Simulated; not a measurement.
## Al: 7 runs along one coordinate

System: Al (2 atoms in the cell).
Method: DFT LDA, scalar-relativistic, plane waves, PAW, PAW set soft_1, no spin polarisation.

The 7 runs differ only in the geometry, by a strain of the cell at fixed fractional positions. Against run 4, the strain is εzz = η. The structure derives from a Materials Project entry.

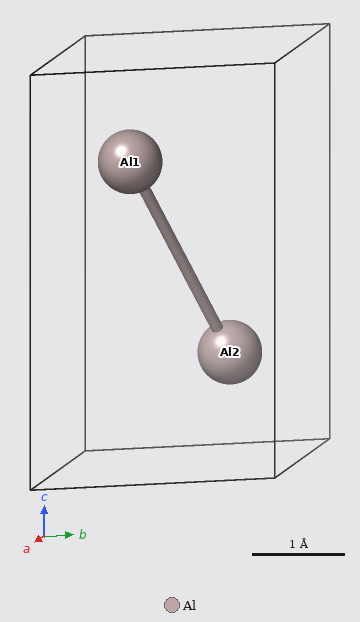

Figure 1. The structure of run 4 (ball-and-stick view of the cell of the calculation, seen slightly off an axis; atoms are numbered from 1 in the order of the input).

### Input of run 4
```yaml
crystal:
  lattice:
    - [2.8024648109, 0.0, 0.0]
    - [-1.4012324054, 2.4270057195, 0.0]
    - [0.0, 0.0, 4.5925]
  atoms:
    - { symbol: Al, position: [0.6666666667, 0.3333333333, 0.75] }
    - { symbol: Al, position: [0.3333333333, 0.6666666667, 0.25] }
basis:
  ecutwfc: 420
kpoints:
  mp_grid: { grid: [18, 18, 10] }
hamiltonian:
  xc: lda
  pseudopotentials: { kind: paw, paw: { folder: soft_1 } }
scf:
  occupations: { method: gaussian, width: 0.15 }
output:
  forces: true
  stress: true
  eigenvalues: true
```

Command:
```bash
dft run input.yaml --threads 1 --pin off --max-ram 2048MiB --backend cpu --events-out ev --progress --plain --runs-dir out
```

Lattice vectors (Å) and fractional positions of run 4:
```
   2.802465    0.000000    0.000000
  -1.401232    2.427006    0.000000
   0.000000    0.000000    4.592500
Al  0.666667  0.333333  0.750000
Al  0.333333  0.666667  0.250000
```

Run 5 differs from it as follows:
```diff
-    - [0.0, 0.0, 4.5925]
+    - [0.0, 0.0, 4.8737]
```

### Results, with one run withheld

| run | strain parameter η (%) | free energy per atom, from the lowest run given (meV) | pressure (GPa) |
| --- | --- | --- | --- |
| 1 | −6.1230 | 40.92 | 8.48 |
| 2 | −4.0806 | 19.13 | 5.84 |
| 3 | −2.0403 | 5.96 | 3.59 |
| 4 | 0.0000 | 0.00 | 1.69 |
| 5 | 6.1230 | ? | ? |
| 6 | 8.1633 | 15.98 | −3.62 |
| 7 | 10.2036 | 28.87 | −4.47 |

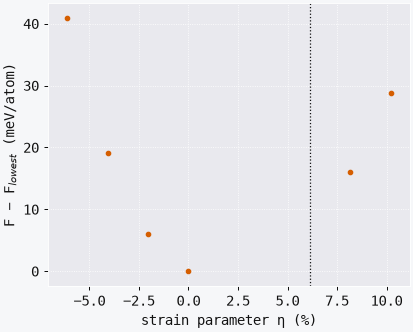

Figure 2. Free energy per atom of the runs given; the dotted line marks run 5.

Estimate the energy of run 5 from the others.

A cubic polynomial in the coordinate, fitted to the 6 runs given, misses them by at most 0.92 meV per atom. With x = η − 1.0205, it reads F = −2.4681 − 0.87908 x + 0.6069 x² − 0.015616 x³ (meV per atom). At run 5 it gives 6.77 meV per atom, and the run itself gives 6.45. The fit has its minimum at η = 1.7662 %.

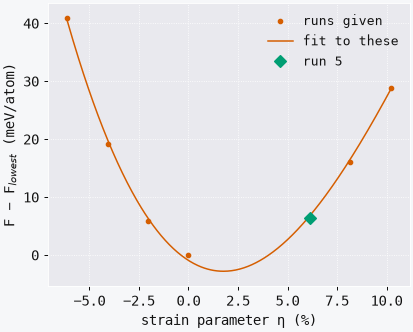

Figure 3. The fit and the withheld run.

### Output, shortened to warnings, some set-up lines, iterations and results (run 5)
```
Warning: [file] the record states the generating functional pbe (its physics header spells it `PBE`), which answers neither for hamiltonian.xc's functional nor for the lda family's — results may be inconsistent (PPs are generated against a specific XC)
Basis set: ecut = 420 eV, 665 PW (Γ)
Symmetry: 24 space group operations
k-points: 222 of 3240
Initial density: superposition of atomic densities (chi_scale 0.1, normalization cell)
[...]
SCF iter   1: F=—  HF=-1025.772234 eV  |F-HF|=—  |Δ(HF+E_count)|=         —  Δρ=1.99e-2  dr2=1.42e-1  ethr=3.10e-3  ⟨swp⟩=5.0  Hψ=12427  notcnv=0
SCF iter   2: F=—  HF=-1025.709140 eV  |F-HF|=—  |Δ(HF+E_count)|=   6.31e-2  Δρ=1.29e-2  dr2=6.04e-2  ethr=2.37e-3  ⟨swp⟩=1.0  Hψ=3332  notcnv=0
SCF iter   3: F=—  HF=-1025.671761 eV  |F-HF|=—  |Δ(HF+E_count)|=   3.74e-2  Δρ=2.85e-4  dr2=1.68e-5  ethr=1.01e-3  ⟨swp⟩=1.0  Hψ=1518  notcnv=0
SCF iter   4: F=—  HF=-1025.671692 eV  |F-HF|=—  |Δ(HF+E_count)|=   6.83e-5  Δρ=4.48e-5  dr2=3.35e-7  ethr=2.80e-7  ⟨swp⟩=2.0  Hψ=2213  notcnv=0
SCF iter   5: F=-1025.671692 eV  HF=-1025.671692 eV  |F-HF|=1.03e-10  |Δ(HF+E_count)|=   7.15e-8  Δρ=3.77e-6  dr2=2.79e-9  ethr=1.67e-9  ⟨swp⟩=5.7  Hψ=8583  notcnv=0
SCF 1 converged in 5 iterations: F = -1025.671692 eV  dr2 = 2.79e-9
SCF converged after 5 iterations
Free energy (F): -1025.671692 eV
Harris-Foulkes:  -1025.671692 eV  (|F-HF|=1.03e-10)
Internal energy: -1025.662727 eV  (E = F + TS)
E sigma→0 (E₀):  -1025.667210 eV
Entropy (-TS):   -0.008966 eV (-4.483 meV/atom)
Fermi energy:    7.655598 eV
--- Per-component energies (eV) ---
  E_band       = 19.736984
  E_kinetic    = 45.016173
  E_local      = 19.447731  (includes V_loc(G=0)·N_el)
  E_nonlocal   = 21.407305
  E_hartree    = 0.207917
  E_xc         = -74.745137
  E_vxc        = -58.909249  (∫ρ·V_xc dr)
  E_paw        = -890.388090  (= ΣΔE_a)
  E_vpaw       = -7.640782  (= ΣTr[D̂ρ^β])
  E_aug_tail   = -0.000008  (compensation charges beyond the density's cutoff)
  E_ewald      = -146.720051
  E_core_change = 0.111433  (= ΣΔE_core)
  E_smearing   = -0.008966  (= −TS)
  E_closure    = 0.000000  (closes the sum)
  Σ components = -1025.671692   (vs F -1025.671692, Δ=0.00e0)
--- Forces (eV/Å), atoms counted from 1 ---
  atom   1  Al     0.00000000    -0.00000000     0.00000000
  atom   2  Al    -0.00000000     0.00000000     0.00000000
  max |Σ_I F_I| component: 2.31e-18 eV/Å
--- Stress (GPa, compression-positive) ---
       -1.946115      -0.000000       0.000000
        0.000000      -1.946115       0.000000
        0.000000       0.000000      -3.895409
  P = ⅓ Tr σ = -2.5959 GPa (-25.959 kbar)
```

The program warns: the PAW datasets were made with another functional.

Run times: 7 timed runs behind this (LDA single point; inputs of 2 atoms) took 2.1 to 2.7 s of wall time each (median 2.3 s), on one thread of Arm Neoverse V2. The hosts were shared, and the program was a development build.
